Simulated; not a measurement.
C₂H₈AlCl: geometry relaxation (part 1 of 3)

The run: geometry relaxation of C₂H₈AlCl. Method and program: RKS PBE0-D4/def2-TZVP.

The geometry is a transition state displaced along its imaginary mode. The reaction was set up to form Al1–Cl7 and C2–H6 and to break Al1–C2 and H6–Cl7 (atoms counted from 1 in the order of the input); sticks are drawn by distance alone. Figures and captions count atoms from 1; the log counts them from 0 in places.

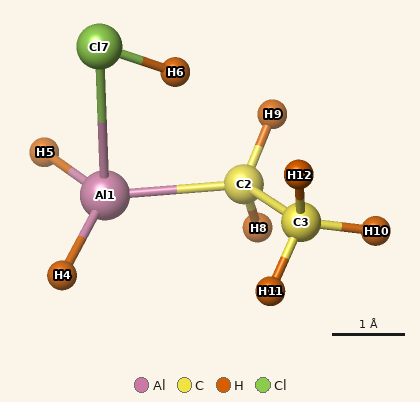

The input geometry (ball-and-stick view, seen at a tilt; atoms are numbered from 1 in the order of the input). Sticks mark near contacts. Bond lengths as drawn: Al–C 1.96 Å, Al–Cl 2.67 Å, Al–H 1.57 to 1.63 Å, Cl–H 1.27 Å, C–C 1.53 Å and C–H 1.05 to 1.12 Å.

The input
```yaml
crystal:
  periodic: [false, false, false]
  atoms:
    - {symbol: Al, position_ang: [-1.025199, 1.040521, 0.607541]}
    - {symbol: C, position_ang: [-0.146989, -0.077303, -0.740530]}
    - {symbol: C, position_ang: [0.431395, -1.437951, -0.345172]}
    - {symbol: H, position_ang: [-1.591394, 0.288915, 1.862895]}
    - {symbol: H, position_ang: [-1.603083, 2.506974, 0.183813]}
    - {symbol: H, position_ang: [1.223471, 1.097288, 0.392065]}
    - {symbol: Cl, position_ang: [1.396594, 1.741481, 1.474288]}
    - {symbol: H, position_ang: [-0.981082, -0.234491, -1.362652]}
    - {symbol: H, position_ang: [0.542329, 0.465402, -1.434760]}
    - {symbol: H, position_ang: [0.628746, -2.080390, -1.187963]}
    - {symbol: H, position_ang: [-0.277322, -1.943689, 0.350659]}
    - {symbol: H, position_ang: [1.402634, -1.366557, 0.199916]}
basis:
  gaussian: {orbitals: def2-TZVP}
hamiltonian: {xc: pbe0, dispersion: d4}
relax: {f_tol: 0.005, max_steps: 200}
```

Launch command:
```bash
dft run in.yaml --threads 4 --pin off --events-out ev --progress --plain --max-ram 9574MiB
```

Output
```
Functional definition: PBE0
  name "PBE0"
  cite "Adamo & Barone, J. Chem. Phys. 110, 6158 (1999) doi:10.1063/1.478522"
  cite "Perdew, Burke & Ernzerhof, Phys. Rev. Lett. 77, 3865 (1996) doi:10.1103/PhysRevLett.77.3865"
  parent pbe
  parameter a = 0.25
  parameter kappa = 0.804
  parameter beta = 0.06672455060314922
  exchange = (1 - a)*pbe_x(kappa = kappa, mu = beta*pi^2/3) + a*exact_x
  correlation = pbe_c(beta = beta)
1259 factors; their error is unknown
mean field evaluation 1: about -21306.8139 eV, gradient 5.9e1 eV
mean field evaluation 2: about -21300.3755 eV, gradient 7.4e1 eV
mean field evaluation 4: about -21314.9326 eV, gradient 2.6e0 eV
mean field evaluation 8: about -21314.9476 eV, gradient 3.3e-2 eV
mean field evaluation 16: about -21314.9859 eV, gradient 2.6e-5 eV
mean field -21314.98593619 eV, -783.3112853385 hartree, gradient 2.6e-5 eV, S^2 0.000000; 0 other end points of the search recorded, 0 dependent functions left out
the calculation of the forces begins
reference -21314.98597262 eV, -783.3112866775 hartree; 25, 25 occupied and 159, 159 virtual orbitals, 1259 factors
relax step   1: F+E_penalty+E_count = -21315.18834849 eV  Δ(F+E_penalty+E_count) = +0.000e0 eV  max|allowed force component| = 1.910e0 eV/Å  Δτ_max = 0.0000 Å  (27 SCF iters, accepted)
these checks for a lower state are left out or cut short: starts, cluster_reference, orbital_swaps, neighbouring_geometries, increment
1259 factors; their error is unknown
mean field -21315.12870677 eV, -783.3165320608 hartree, gradient 1.1e-5 eV, S^2 0.000000; 0 other end points of the search recorded, 0 dependent functions left out
[... from here on the field's lines of each further geometry are left out, up to the last ...]
relax step   2: F+E_penalty+E_count = -21315.33151015 eV  Δ(F+E_penalty+E_count) = -1.432e-1 eV  max|allowed force component| = 4.126e-1 eV/Å  Δτ_max = 0.1909 Å  (30 SCF iters, accepted)
relax step   3: F+E_penalty+E_count = -21315.36232226 eV  Δ(F+E_penalty+E_count) = -3.081e-2 eV  max|allowed force component| = 8.617e-1 eV/Å  Δτ_max = 0.1936 Å  (30 SCF iters, accepted)
relax step   4: F+E_penalty+E_count = -21315.38208408 eV  Δ(F+E_penalty+E_count) = -1.976e-2 eV  max|allowed force component| = 9.139e-1 eV/Å  Δτ_max = 0.1937 Å  (30 SCF iters, accepted)
relax step   5: F+E_penalty+E_count = -21315.36364423 eV  Δ(F+E_penalty+E_count) = +1.844e-2 eV  max|allowed force component| = 6.921e-1 eV/Å  Δτ_max = 0.2000 Å  (28 SCF iters, rejected (line search))
relax step   6: F+E_penalty+E_count = -21315.41686948 eV  Δ(F+E_penalty+E_count) = -3.479e-2 eV  max|allowed force component| = 1.501e-1 eV/Å  Δτ_max = 0.0975 Å  (28 SCF iters, accepted)
relax step   7: F+E_penalty+E_count = -21315.41869587 eV  Δ(F+E_penalty+E_count) = -1.826e-3 eV  max|allowed force component| = 7.319e-2 eV/Å  Δτ_max = 0.0542 Å  (29 SCF iters, accepted)
relax step   8: F+E_penalty+E_count = -21315.28572092 eV  Δ(F+E_penalty+E_count) = +1.330e-1 eV  max|allowed force component| = 1.088e0 eV/Å  Δτ_max = 0.1175 Å  (28 SCF iters, rejected (line search))
relax step   9: F+E_penalty+E_count = -21315.41985327 eV  Δ(F+E_penalty+E_count) = -1.157e-3 eV  max|allowed force component| = 1.812e-2 eV/Å  Δτ_max = 0.0492 Å  (29 SCF iters, accepted)
relax step  10: F+E_penalty+E_count = -21315.41973802 eV  Δ(F+E_penalty+E_count) = +1.153e-4 eV  max|allowed force component| = 3.641e-2 eV/Å  Δτ_max = 0.0233 Å  (30 SCF iters, rejected (line search))
relax step  11: F+E_penalty+E_count = -21315.42005854 eV  Δ(F+E_penalty+E_count) = -2.053e-4 eV  max|allowed force component| = 8.686e-3 eV/Å  Δτ_max = 0.0113 Å  (30 SCF iters, accepted)
relax step  12: F+E_penalty+E_count = -21315.42008210 eV  Δ(F+E_penalty+E_count) = -2.356e-5 eV  max|allowed force component| = 6.438e-3 eV/Å  Δτ_max = 0.0041 Å  (31 SCF iters, accepted)
relax step  13: F+E_penalty+E_count = -21315.42011044 eV  Δ(F+E_penalty+E_count) = -2.834e-5 eV  max|allowed force component| = 4.852e-3 eV/Å  Δτ_max = 0.0085 Å  (31 SCF iters, accepted)
relax step  14: F+E_penalty+E_count = -21315.42012558 eV  Δ(F+E_penalty+E_count) = -1.514e-5 eV  max|allowed force component| = 6.128e-3 eV/Å  Δτ_max = 0.0061 Å  (31 SCF iters, accepted)
relax step  15: F+E_penalty+E_count = -21315.42013736 eV  Δ(F+E_penalty+E_count) = -1.177e-5 eV  max|allowed force component| = 5.898e-3 eV/Å  Δτ_max = 0.0052 Å  (31 SCF iters, accepted)
relax step  16: F+E_penalty+E_count = -21315.42015103 eV  Δ(F+E_penalty+E_count) = -1.368e-5 eV  max|allowed force component| = 1.844e-3 eV/Å  Δτ_max = 0.0105 Å  (30 SCF iters, accepted)
relax step  17: F+E_penalty+E_count = -21315.42016418 eV  Δ(F+E_penalty+E_count) = -1.315e-5 eV  max|allowed force component| = 1.535e-2 eV/Å  Δτ_max = 0.0138 Å  (30 SCF iters, accepted)
relax step  18: F+E_penalty+E_count = -21315.42018615 eV  Δ(F+E_penalty+E_count) = -2.196e-5 eV  max|allowed force component| = 3.237e-2 eV/Å  Δτ_max = 0.0179 Å  (29 SCF iters, accepted)
relax step  19: F+E_penalty+E_count = -21315.42019872 eV  Δ(F+E_penalty+E_count) = -1.257e-5 eV  max|allowed force component| = 7.580e-2 eV/Å  Δτ_max = 0.0332 Å  (29 SCF iters, accepted)
relax step  20: F+E_penalty+E_count = -21315.42029311 eV  Δ(F+E_penalty+E_count) = -9.439e-5 eV  max|allowed force component| = 8.677e-2 eV/Å  Δτ_max = 0.0337 Å  (28 SCF iters, accepted)
relax step  21: F+E_penalty+E_count = -21315.42048859 eV  Δ(F+E_penalty+E_count) = -1.955e-4 eV  max|allowed force component| = 1.158e-1 eV/Å  Δτ_max = 0.0489 Å  (29 SCF iters, accepted)
relax step  22: F+E_penalty+E_count = -21315.42092829 eV  Δ(F+E_penalty+E_count) = -4.397e-4 eV  max|allowed force component| = 1.132e-1 eV/Å  Δτ_max = 0.0469 Å  (29 SCF iters, accepted)
relax step  23: F+E_penalty+E_count = -21315.41918934 eV  Δ(F+E_penalty+E_count) = +1.739e-3 eV  max|allowed force component| = 3.572e-1 eV/Å  Δτ_max = 0.1568 Å  (28 SCF iters, rejected (line search))
relax step  24: F+E_penalty+E_count = -21315.42129128 eV  Δ(F+E_penalty+E_count) = -3.630e-4 eV  max|allowed force component| = 6.145e-2 eV/Å  Δτ_max = 0.0208 Å  (30 SCF iters, accepted)
relax step  25: F+E_penalty+E_count = -21315.42183425 eV  Δ(F+E_penalty+E_count) = -5.430e-4 eV  max|allowed force component| = 1.422e-1 eV/Å  Δτ_max = 0.0976 Å  (28 SCF iters, accepted)
relax step  26: F+E_penalty+E_count = -21315.42239810 eV  Δ(F+E_penalty+E_count) = -5.638e-4 eV  max|allowed force component| = 1.352e-1 eV/Å  Δτ_max = 0.0635 Å  (28 SCF iters, accepted)
relax step  27: F+E_penalty+E_count = -21315.42295737 eV  Δ(F+E_penalty+E_count) = -5.593e-4 eV  max|allowed force component| = 1.887e-1 eV/Å  Δτ_max = 0.0787 Å  (29 SCF iters, accepted)
relax step  28: F+E_penalty+E_count = -21315.42364922 eV  Δ(F+E_penalty+E_count) = -6.919e-4 eV  max|allowed force component| = 1.949e-1 eV/Å  Δτ_max = 0.0858 Å  (28 SCF iters, accepted)
relax step  29: F+E_penalty+E_count = -21315.42491579 eV  Δ(F+E_penalty+E_count) = -1.267e-3 eV  max|allowed force component| = 1.476e-1 eV/Å  Δτ_max = 0.0697 Å  (29 SCF iters, accepted)
relax step  30: F+E_penalty+E_count = -21315.42363658 eV  Δ(F+E_penalty+E_count) = +1.279e-3 eV  max|allowed force component| = 1.079e-1 eV/Å  Δτ_max = 0.1550 Å  (29 SCF iters, rejected (line search))
relax step  31: F+E_penalty+E_count = -21315.42616160 eV  Δ(F+E_penalty+E_count) = -1.246e-3 eV  max|allowed force component| = 1.071e-1 eV/Å  Δτ_max = 0.0756 Å  (28 SCF iters, accepted)
relax step  32: F+E_penalty+E_count = -21315.42706454 eV  Δ(F+E_penalty+E_count) = -9.029e-4 eV  max|allowed force component| = 9.793e-2 eV/Å  Δτ_max = 0.0986 Å  (28 SCF iters, accepted)
relax step  33: F+E_penalty+E_count = -21315.42593316 eV  Δ(F+E_penalty+E_count) = +1.131e-3 eV  max|allowed force component| = 3.363e-1 eV/Å  Δτ_max = 0.1457 Å  (28 SCF iters, rejected (line search))
relax step  34: F+E_penalty+E_count = -21315.42815274 eV  Δ(F+E_penalty+E_count) = -1.088e-3 eV  max|allowed force component| = 6.938e-2 eV/Å  Δτ_max = 0.0728 Å  (29 SCF iters, accepted)
relax step  35: F+E_penalty+E_count = -21315.42846192 eV  Δ(F+E_penalty+E_count) = -3.092e-4 eV  max|allowed force component| = 1.037e-1 eV/Å  Δτ_max = 0.0719 Å  (28 SCF iters, accepted)
relax step  36: F+E_penalty+E_count = -21315.42944165 eV  Δ(F+E_penalty+E_count) = -9.797e-4 eV  max|allowed force component| = 1.235e-1 eV/Å  Δτ_max = 0.0548 Å  (29 SCF iters, accepted)
relax step  37: F+E_penalty+E_count = -21315.43047523 eV  Δ(F+E_penalty+E_count) = -1.034e-3 eV  max|allowed force component| = 1.268e-2 eV/Å  Δτ_max = 0.0589 Å  (29 SCF iters, accepted)
relax step  38: F+E_penalty+E_count = -21315.43104238 eV  Δ(F+E_penalty+E_count) = -5.671e-4 eV  max|allowed force component| = 1.292e-1 eV/Å  Δτ_max = 0.1153 Å  (28 SCF iters, accepted)
relax step  39: F+E_penalty+E_count = -21315.43180510 eV  Δ(F+E_penalty+E_count) = -7.627e-4 eV  max|allowed force component| = 1.138e-1 eV/Å  Δτ_max = 0.0624 Å  (29 SCF iters, accepted)
relax step  40: F+E_penalty+E_count = -21315.43235199 eV  Δ(F+E_penalty+E_count) = -5.469e-4 eV  max|allowed force component| = 1.296e-1 eV/Å  Δτ_max = 0.0850 Å  (27 SCF iters, accepted)
relax step  41: F+E_penalty+E_count = -21315.43317012 eV  Δ(F+E_penalty+E_count) = -8.181e-4 eV  max|allowed force component| = 1.316e-1 eV/Å  Δτ_max = 0.0635 Å  (28 SCF iters, accepted)
relax step  42: F+E_penalty+E_count = -21315.43422379 eV  Δ(F+E_penalty+E_count) = -1.054e-3 eV  max|allowed force component| = 1.211e-1 eV/Å  Δτ_max = 0.0733 Å  (28 SCF iters, accepted)
relax step  43: F+E_penalty+E_count = -21315.43406490 eV  Δ(F+E_penalty+E_count) = +1.589e-4 eV  max|allowed force component| = 2.837e-1 eV/Å  Δτ_max = 0.1061 Å  (28 SCF iters, rejected (line search))
relax step  44: F+E_penalty+E_count = -21315.43520910 eV  Δ(F+E_penalty+E_count) = -9.853e-4 eV  max|allowed force component| = 3.164e-2 eV/Å  Δτ_max = 0.0530 Å  (28 SCF iters, accepted)
relax step  45: F+E_penalty+E_count = -21315.43503149 eV  Δ(F+E_penalty+E_count) = +1.776e-4 eV  max|allowed force component| = 2.310e-1 eV/Å  Δτ_max = 0.0980 Å  (28 SCF iters, rejected (line search))
relax step  46: F+E_penalty+E_count = -21315.43606140 eV  Δ(F+E_penalty+E_count) = -8.523e-4 eV  max|allowed force component| = 1.611e-2 eV/Å  Δτ_max = 0.0490 Å  (28 SCF iters, accepted)
relax step  47: F+E_penalty+E_count = -21315.43666829 eV  Δ(F+E_penalty+E_count) = -6.069e-4 eV  max|allowed force component| = 7.043e-2 eV/Å  Δτ_max = 0.0479 Å  (28 SCF iters, accepted)
relax step  48: F+E_penalty+E_count = -21315.43698131 eV  Δ(F+E_penalty+E_count) = -3.130e-4 eV  max|allowed force component| = 1.830e-1 eV/Å  Δτ_max = 0.0732 Å  (29 SCF iters, accepted)
relax step  49: F+E_penalty+E_count = -21315.43773848 eV  Δ(F+E_penalty+E_count) = -7.572e-4 eV  max|allowed force component| = 1.790e-1 eV/Å  Δτ_max = 0.0653 Å  (29 SCF iters, accepted)
relax step  50: F+E_penalty+E_count = -21315.43902838 eV  Δ(F+E_penalty+E_count) = -1.290e-3 eV  max|allowed force component| = 2.235e-2 eV/Å  Δτ_max = 0.0571 Å  (28 SCF iters, accepted)
relax step  51: F+E_penalty+E_count = -21315.43883932 eV  Δ(F+E_penalty+E_count) = +1.891e-4 eV  max|allowed force component| = 9.687e-2 eV/Å  Δτ_max = 0.0608 Å  (28 SCF iters, rejected (line search))
relax step  52: F+E_penalty+E_count = -21315.43928362 eV  Δ(F+E_penalty+E_count) = -2.552e-4 eV  max|allowed force component| = 1.426e-2 eV/Å  Δτ_max = 0.0304 Å  (29 SCF iters, accepted)
relax step  53: F+E_penalty+E_count = -21315.43936597 eV  Δ(F+E_penalty+E_count) = -8.235e-5 eV  max|allowed force component| = 7.663e-2 eV/Å  Δτ_max = 0.0632 Å  (28 SCF iters, accepted)
relax step  54: F+E_penalty+E_count = -21315.43949778 eV  Δ(F+E_penalty+E_count) = -1.318e-4 eV  max|allowed force component| = 1.050e-2 eV/Å  Δτ_max = 0.0075 Å  (31 SCF iters, accepted)
relax step  55: F+E_penalty+E_count = -21315.43951540 eV  Δ(F+E_penalty+E_count) = -1.762e-5 eV  max|allowed force component| = 6.746e-3 eV/Å  Δτ_max = 0.0061 Å  (30 SCF iters, accepted)
the calculation of the forces begins
reference -21315.24578167 eV, -783.3208344840 hartree; 25, 25 occupied and 159, 159 virtual orbitals, 1259 factors
relax step  56: F+E_penalty+E_count = -21315.43952569 eV  Δ(F+E_penalty+E_count) = -1.029e-5 eV  max|allowed force component| = 2.268e-3 eV/Å  Δτ_max = 0.0085 Å  (31 SCF iters, accepted)
1259 factors; their error is unknown
mean field evaluation 416: about -21315.2074 eV, gradient 1.0e-1 eV
```

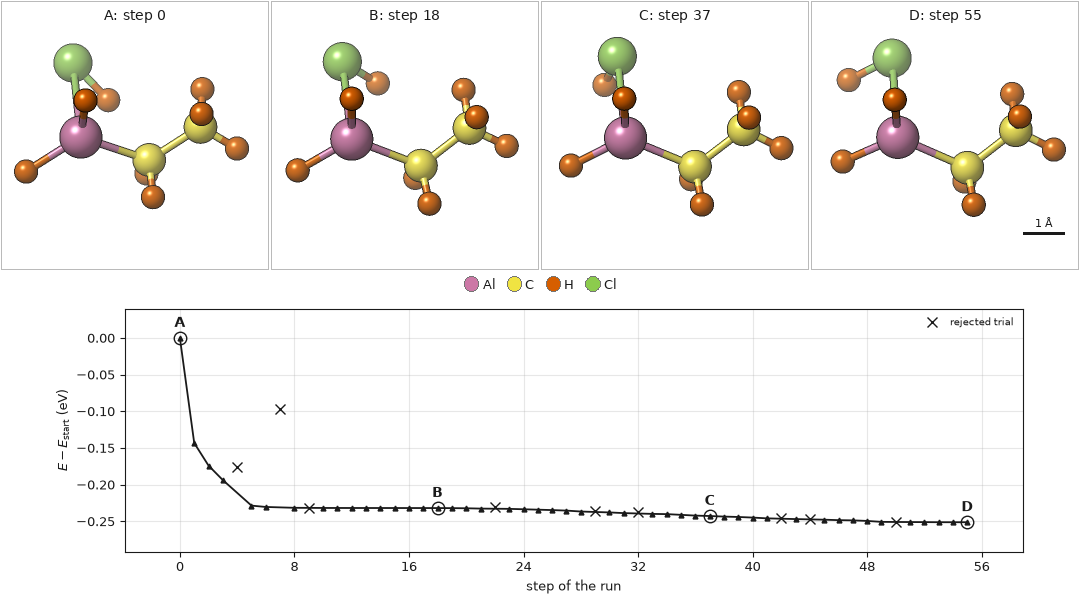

Frames of the relaxation (ball-and-stick view, seen at a tilt) above the curves, on which the letters mark them (the first geometry is step 0 here and step 1 in the log).

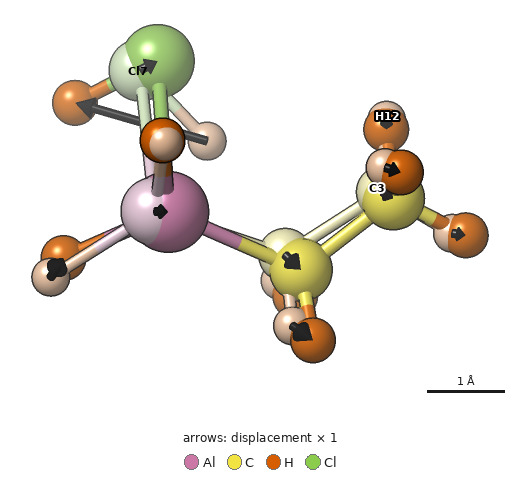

Start (faint) and end (solid) with the displacements as black arrows, at true length (ball-and-stick view, seen at a tilt). The two geometries are laid on each other by the best rigid fit. Over 55 geometry steps the energy falls by 0.251 eV. Largest force component: 1.9 eV/Å at the start, 0.0023 eV/Å at the end. The line search rejected the trial steps at points 4, 7, 9, 22, 29, 32, 42, 44 and more (counted from 0) and went back. The atom that moves furthest after the best rigid fit is H6 (1.83 Å). By element the largest moves are H 1.83 Å, C 0.32 Å, Cl 0.26 Å, Al 0.19 Å. Among the contacts that change: C2–H8 1.052 → 1.099 Å, Al1–H5 1.632 → 1.601 Å, Al1–H4 1.569 → 1.593 Å, C2–H9 1.119 → 1.097 Å. Among the angles that change: Al1–Cl7–H6 57.7° → 88.0°, H5–Al1–Cl7 99.8° → 89.2°, C2–Al1–Cl7 88.1° → 97.8°. (Atoms are counted from 1 in the order of the input.)

```
mean field -21315.24574401 eV, -783.3208330997 hartree, gradient 1.9e-5 eV, S^2 0.000000; 1 other end points of the search recorded, 0 dependent functions left out
the calculation of the forces begins
reference -21315.24578167 eV, -783.3208344840 hartree; 25, 25 occupied and 159, 159 virtual orbitals, 1259 factors
Total energy: -21315.43956335 eV, -783.3279558294 hartree
Atom 0 at    -0.859766     0.969642     0.506663 Å, force    -0.000582    -0.000556    -0.000119 eV/Å
Atom 1 at    -0.332820    -0.294886    -0.901821 Å, force     0.000970     0.000695    -0.001159 eV/Å
Atom 2 at     0.279406    -1.603172    -0.402873 Å, force    -0.000847     0.000807     0.000340 eV/Å
Atom 3 at    -1.495723     0.425026     1.862146 Å, force    -0.000580    -0.000178     0.000475 eV/Å
Atom 4 at    -1.008761     2.527696     0.168901 Å, force     0.000656     0.000507    -0.000121 eV/Å
Atom 5 at     1.402033     2.684508     1.168445 Å, force    -0.000376     0.002052    -0.000582 eV/Å
Atom 6 at     1.565993     1.451396     1.487709 Å, force     0.000330    -0.002268     0.000543 eV/Å
Atom 7 at    -1.233376    -0.512401    -1.493373 Å, force    -0.000617    -0.000132     0.000480 eV/Å
Atom 8 at     0.349067     0.204508    -1.600422 Å, force    -0.000404    -0.000588    -0.000001 eV/Å
Atom 9 at     0.509752    -2.295580    -1.218900 Å, force     0.000318     0.000128    -0.000170 eV/Å
Atom 10 at    -0.391366    -2.125018     0.285521 Å, force     0.000042    -0.000145     0.000084 eV/Å
Atom 11 at     1.215662    -1.431519     0.138104 Å, force     0.001091    -0.000323     0.000231 eV/Å
Dipole moment:     0.395127     0.229538    -0.008222 e Å
```

Trajectory as extended XYZ (Å, eV, eV/Å), 39 of the 56 frames kept, from step=1 to step=56
```
12
Properties=species:S:1:pos:R:3:forces:R:3 step=1 energy=-21315.18835
Al   -1.0252    1.0405    0.6075   -0.3710   0.6760   0.0712
C    -0.1470   -0.0773   -0.7405    1.9099   0.3999   0.1511
C     0.4314   -1.4380   -0.3452    0.0498   0.1995   1.3064
H    -1.5914    0.2889    1.8629   -0.0923  -0.1022   0.2443
H    -1.6031    2.5070    0.1838    0.2427  -0.4691   0.0924
H     1.2235    1.0973    0.3921    0.1182  -0.5494  -0.8864
Cl    1.3966    1.7415    1.4743    0.0702   0.5427   0.8671
H    -0.9811   -0.2345   -1.3627   -1.4616  -0.3566  -1.1105
H     0.5423    0.4654   -1.4348   -0.2669  -0.2370   0.4024
H     0.6287   -2.0804   -1.1880   -0.0907  -0.3143  -0.4337
H    -0.2773   -1.9437    0.3507    0.5101   0.0975  -0.4749
H     1.4026   -1.3666    0.1999   -0.6186   0.1128  -0.2294
```

Time and hardware: a run of the PBE0-D4/def2-TZVP calculation behind this (12 atoms in its input) needed 2.7 min of wall time on 4 threads of Arm Neoverse V1. The host was shared, and the program was a development build.
